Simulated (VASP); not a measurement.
## TiAl: single-point calculation

- system: TiAl (P4/mmm, 2 atoms in the cell)
- method: Kohn-Sham DFT of a periodic cell, PBE, VASP PAW PBE potentials, recommended, no spin polarisation (VASP 6.6.1)

The structure derives from an entry of the Crystallography Open Database. It belongs to a series of runs on one base structure; here: grid = ENCUT=460 k=12x12x9 ISMEAR=1 SIGMA=0.2 PREC=Normal EDIFF=0.0001 LREAL=Auto ADDGRID=False LASPH=True.

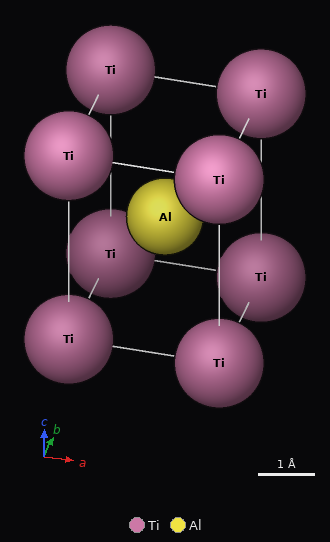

Fig. 1: The input geometry (spheres-only view of the cell of the calculation, seen at an oblique angle).

## INCAR
```
SYSTEM = TiAl
PREC = Normal ; ENCUT = 460
EDIFF = 1E-4 ; ISMEAR = 1
SIGMA = 0.2 ; LREAL = Auto
LASPH = .True. ; NELM = 100
ALGO = Normal ; ISIF = 2
LWAVE = .False. ; LCHARG = .False.
GGA = PE ; NBANDS = 14
ADDGRID = .False.
```

## KPOINTS
```
regular mesh
0
Gamma
  12 12 9
  0 0 0
```

## POSCAR
```
TiAl
1.0
    2.8373000000      0.0000000000      0.0000000000
    0.0000000000      2.8373000000      0.0000000000
    0.0000000000      0.0000000000      4.0591000000
Ti Al
1 1
Direct
    0.0000000000      0.0000000000      0.0000000000
    0.5000000000      0.5000000000      0.5000000000
```

Run on 1 thread of Intel Xeon (Sapphire Rapids), 192 GiB of memory available, shared host.

Launched with:
```bash
cat potpaw_PBE.64/Ti_sv/POTCAR potpaw_PBE.64/Al/POTCAR > POTCAR
mpirun -np 1 vasp_std > vasp.out
```

## OSZICAR
```
N       E                     dE             d eps       ncg     rms          rms(c)
DAV:   1     0.949946916609E+02    0.94995E+02   -0.67028E+03  3932   0.991E+02
DAV:   2    -0.867254830363E+01   -0.10367E+03   -0.99420E+02  4046   0.285E+02
DAV:   3    -0.138612805986E+02   -0.51887E+01   -0.50535E+01  5800   0.634E+01
DAV:   4    -0.140042411052E+02   -0.14296E+00   -0.14242E+00  4532   0.927E+00
DAV:   5    -0.140095569492E+02   -0.53158E-02   -0.53105E-02  5778   0.165E+00    0.961E+00
DAV:   6    -0.125688384217E+02    0.14407E+01   -0.56506E+00  4578   0.304E+01    0.346E+00
DAV:   7    -0.124077173684E+02    0.16112E+00   -0.64794E-01  4296   0.970E+00    0.193E+00
DAV:   8    -0.123980530732E+02    0.96643E-02   -0.13259E-01  4750   0.426E+00    0.803E-01
DAV:   9    -0.123925585858E+02    0.54945E-02   -0.45884E-02  4318   0.310E+00    0.390E-01
DAV:  10    -0.123909691940E+02    0.15894E-02   -0.30175E-03  4540   0.714E-01    0.125E-01
DAV:  11    -0.123907479420E+02    0.22125E-03   -0.15052E-03  4744   0.456E-01    0.670E-02
DAV:  12    -0.123907351203E+02    0.12822E-04   -0.66570E-05  2692   0.101E-01
   1 F= -.12390735E+02 E0= -.12391149E+02  d E =0.124048E-02
```

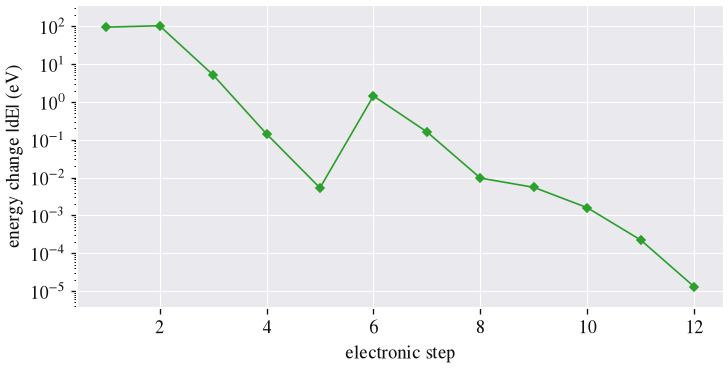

Fig. 2: Convergence of the self-consistent field: energy change |dE| against the electronic step. It takes 12 electronic steps. The density is held fixed in the first few steps, and dE rises again when its update begins.

## Parts of OUTCAR
```
SYSTEM = TiAl
   PREC = Normal
   ENCUT = 460
   EDIFF = 1E-4
   ISMEAR = 1
   LREAL = Auto
   LASPH = .True.
   NELM = 100
   ISIF = 2
   GGA = PE

 Found    140 irreducible k-points:

 Following reciprocal coordinates:
            Coordinates               Weight
  0.000000  0.000000  0.000000      1.000000
  0.083333  0.000000  0.000000      4.000000
  0.166667  0.000000  0.000000      4.000000
  0.250000  0.000000  0.000000      4.000000
  0.333333  0.000000  0.000000      4.000000
  0.416667  0.000000  0.000000      4.000000
   k-points           NKPTS =    140   k-points in BZ     NKDIM =    140   number of bands    NBANDS=     14
   number of dos      NEDOS =    301   number of ions     NIONS =      2
   total plane-waves  NPLWV =   6144
   dimension x,y,z NGX =    16 NGY =   16 NGZ =   24
   dimension x,y,z NGXF=    32 NGYF=   32 NGZF=   48
   ions per type =               1   1
   NGX,Y,Z   is equivalent  to a cutoff of   9.37,  9.37,  9.83 a.u.
   NGXF,Y,Z  is equivalent  to a cutoff of  18.75, 18.75, 19.66 a.u.
 SYSTEM =  TiAl
   PREC   = normal    normal or accurate (medium, high low for compatibility)
   ISTART =      0    job   : 0-new  1-cont  2-samecut
   ICHARG =      2    charge: 1-file 2-atom 10-const
   ISPIN  =      1    spin polarized calculation?
   LNONCOLLINEAR =      F non collinear calculations
   LSORBIT =      F    spin-orbit coupling
   LASPH  =      T    aspherical Exc in radial PAW
   ENCUT  =  460.0 eV  33.81 Ry    5.81 a.u.   4.96  4.96  7.10*2*pi/ulx,y,z
   NELM   =    100;   NELMIN=  2; NELMDL= -5     # of ELM steps
   EDIFF  = 0.1E-03   stopping-criterion for ELM
   LREAL  =      T    real-space projection
   EDIFFG = 0.1E-02   stopping-criterion for IOM
   NSW    =      0    number of steps for IOM
   IBRION =     -1    ionic relax: 0-MD 1-quasi-New 2-CG
   NFREE  =      0    steps in history (QN), initial steepest desc. (CG)
   ISIF   =      2    stress and relaxation
   ISYM   =      2    0-nonsym 1-usesym 2-fastsym
   POTIM  = 0.5000    time-step for ionic-motion
   TEBEG  =    0.0;   TEEND  =   0.0 temperature during run
   PSTRESS=    0.0 pullay stress
   NELECT =      15.0000    total number of electrons
   NUPDOWN=      -1.0000    fix difference up-down
   EMIN   =  10.00;   EMAX   =-10.00  energy-range for DOS
   EFERMI =   0.00;   METHOD = LEGACY
   ISMEAR =     1;   SIGMA  =   0.20  broadening in eV -4-tet -1-fermi 0-gaus
   EFERMI_NEDOS =   21; number of points for ismear=-14 and -15
   IALGO  =     38    algorithm
   IMIX   =      4    mixing-type and parameters
     AMIX     =   0.40;   BMIX     =  1.00
     AMIX_MAG =   1.60;   BMIX_MAG =  1.00
  volume/ion in A,a.u.               =      16.34       110.26
  Fermi-wavevector in a.u.,A,eV,Ry     =   1.262870  2.386477 21.699109  1.594840
  Thomas-Fermi vector in A             =   2.396256
   LORBIT       =      0    0 simple, 1 ext, 2 COOP (PROOUT), +10 PAW based schemes
   GGA     = PE    functional components
   LHFCALC =     F    Hartree Fock is set to
   AEXX    =    0.0000 exact exchange contribution
   IVDW    =     0    specifies the selected vdW correction
   LEPSILON=     F    determine dielectric tensor
   LRPA    =     F    only Hartree local field effects (RPA)
 non-spin polarized calculation
 Methfessel and Paxton  Order N= 1 SIGMA  =   0.20
  energy-cutoff  :      460.00
  volume of cell :       32.68
 maximum number of plane-waves:       748
   NGX =  9   NGY =  9   NGZ = 15

 number of electron      14.9999973 magnetization

 Free energy of the ion-electron system (eV)
  ---------------------------------------------------
  ext. energy  EPLUGINS =         0.00000000
  ---------------------------------------------------
  free energy    TOTEN  =       -12.39073512 eV

  energy without entropy =      -12.39197560  energy(sigma->0) =      -12.39114861

 E-fermi :   8.2363     XC(G=0): -11.0065     alpha+bet :-16.1084

 val. band max:        8.2332061483   @ k =   0.3333   0.2500   0.1111
 cond. band min:       8.2460394511   @ k =   0.1667   0.0833   0.2222
 fundamental gap:      0.0128333028
 Fermi energy:         8.2363451741

 k-point     1 :       0.0000    0.0000    0.0000
  band No.  band energies     occupation
      1     -48.4103      2.00000
      2     -24.8046      2.00000
      3     -24.3746      2.00000
      4     -24.3746      2.00000
      5      -0.7463      2.00000
      6       6.4152      2.00000
      7       7.4102      2.00000
      8       7.9560      2.06343
      9      10.3592     -0.00000
     10      10.3592     -0.00000
     11      11.4824     -0.00000
     12      14.4329      0.00000
     13      16.4882      0.00000
     14      16.4882      0.00000

 k-point     2 :       0.0833    0.0000    0.0000
  band No.  band energies     occupation
      1     -48.4066      2.00000
      2     -24.8009      2.00000
      3     -24.4058      2.00000
      4     -24.3719      2.00000
      5      -0.6109      2.00000
      6       6.5237      2.00000
      7       7.4584      2.00000
      8       7.8301      2.01443
      9      10.3816     -0.00000
     10      10.5188     -0.00000
     11      11.3507     -0.00000
     12      14.4071      0.00000
     13      14.9209      0.00000
     14      16.6647      0.00000

 k-point     3 :       0.1667    0.0000    0.0000
  band No.  band energies     occupation
      1     -48.3968      2.00000
      2     -24.7910      2.00000
      3     -24.4903      2.00000
      4     -24.3647      2.00000
      5      -0.2097      2.00000
      6       6.8092      2.00000
      7       7.5287      2.00001
      8       7.5355      2.00001
      9      10.4433     -0.00000
     10      10.9390     -0.00000
     11      11.0211     -0.00000
     12      13.0534      0.00000
     13      14.4422      0.00000
     14      17.1495      0.00000

 k-point     4 :       0.2500    0.0000    0.0000
  band No.  band energies     occupation
      1     -48.3832      2.00000
      2     -24.7774      2.00000
      3     -24.6043      2.00000
      4     -24.3547      2.00000
      5       0.4443      2.00000
      6       7.0985      2.00000
      7       7.1780      2.00000
      8       7.4215      2.00000
      9      10.5293     -0.00000
     10      10.6237     -0.00000
     11      11.5355     -0.00000
     12      11.8459     -0.00000
     13      14.3694      0.00000
     14      17.8663      0.00000

 k-point     5 :       0.3333    0.0000    0.0000
  band No.  band energies     occupation
      1     -48.3695      2.00000
      2     -24.7637      2.00000
      3     -24.7168      2.00000
      4     -24.3447      2.00000
      5       1.3324      2.00000
      6       6.3918      2.00000
      7       6.8695      2.00000
      8       7.6301      2.00016
      9      10.2694     -0.00000
     10      10.6173     -0.00000
     11      11.6494     -0.00000
     12      12.2526      0.00000
     13      14.1871      0.00000
     14      18.0355      0.00000

 k-point     6 :       0.4167    0.0000    0.0000
  band No.  band energies     occupation
      1     -48.3594      2.00000
      2     -24.7981      2.00000
      3     -24.7536      2.00000
      4     -24.3374      2.00000
      5       2.4307      2.00000
      6       5.0842      2.00000
      7       6.6617      2.00000
      8       7.8962      2.03701
      9      10.0308     -0.00000
     10      10.6832     -0.00000
     11      12.1208     -0.00000
     12      12.9916      0.00000
     13      13.8521      0.00000
     14      16.7594      0.00000

 [... further k-points ...]

------------------------ aborting loop because EDIFF is reached ----------------------------------------

  FORCE on cell =-STRESS in cart. coord.  units (eV):
  Direction    XX          YY          ZZ          XY          YZ          ZX
  --------------------------------------------------------------------------------------
  -------------------------------------------------------------------------------------
  Total       -0.2222652     -0.2222652     -0.1277875      0.0000000      0.0000000      0.0000000
  in kB      -10.8978742    -10.8978742     -6.2655445      0.0000000      0.0000000      0.0000000
  external PRESSURE =      -9.3537643 kB  Pullay stress =       0.0000000 kB

 VOLUME and BASIS-vectors are now :
 -----------------------------------------------------------------------------
  energy-cutoff  :      460.00
  volume of cell :       32.68
      direct lattice vectors                 reciprocal lattice vectors
     2.837300000  0.000000000  0.000000000     0.352447750  0.000000000  0.000000000
     0.000000000  2.837300000  0.000000000     0.000000000  0.352447750  0.000000000
     0.000000000  0.000000000  4.059100000     0.000000000  0.000000000  0.246360031

 POSITION                                       TOTAL-FORCE (eV/Angst)
 -----------------------------------------------------------------------------------
      0.00000      0.00000      0.00000         0.000000      0.000000      0.000000
      1.41865      1.41865      2.02955         0.000000      0.000000      0.000000
 -----------------------------------------------------------------------------------
    total drift:                               -0.000000      0.000000      0.000000

  FREE ENERGIE OF THE ION-ELECTRON SYSTEM (eV)
  ---------------------------------------------------
  free  energy   TOTEN  =       -12.3907351203 eV

  energy  without entropy=      -12.3919755960  energy(sigma->0) =      -12.39114861
```

## CONTCAR
```
TiAl
   1.00000000000000
     2.8372999999999999    0.0000000000000000    0.0000000000000000
     0.0000000000000000    2.8372999999999999    0.0000000000000000
     0.0000000000000000    0.0000000000000000    4.0590999999999999
  Ti              Al
     1     1
Direct
     0.0000000000000000    0.0000000000000000    0.0000000000000000
     0.5000000000000000    0.5000000000000000    0.5000000000000000

  0.00000000E+00  0.00000000E+00  0.00000000E+00
  0.00000000E+00  0.00000000E+00  0.00000000E+00
```

## Results in brief

- outcome: converged
- space group (tolerance 0.01 Å): P4/mmm (123)
- electrons treated: 15
- free energy: −12.3907 eV
- Fermi energy: 8.236 eV
- gap on the k-point mesh: none (metallic)
- pressure: −0.94 GPa
- largest force (length of the vector): under 0.001 eV/Å
- wall time: 20 s
- peak memory: 0.13 GiB

## Notes

Settings chosen away from the usual ones: grid = ENCUT=460 k=12x12x9 ISMEAR=1 SIGMA=0.2 PREC=Normal EDIFF=0.0001 LREAL=Auto ADDGRID=False LASPH=True. The settings depart from the standard set-up of this series, which can bear on the numbers.
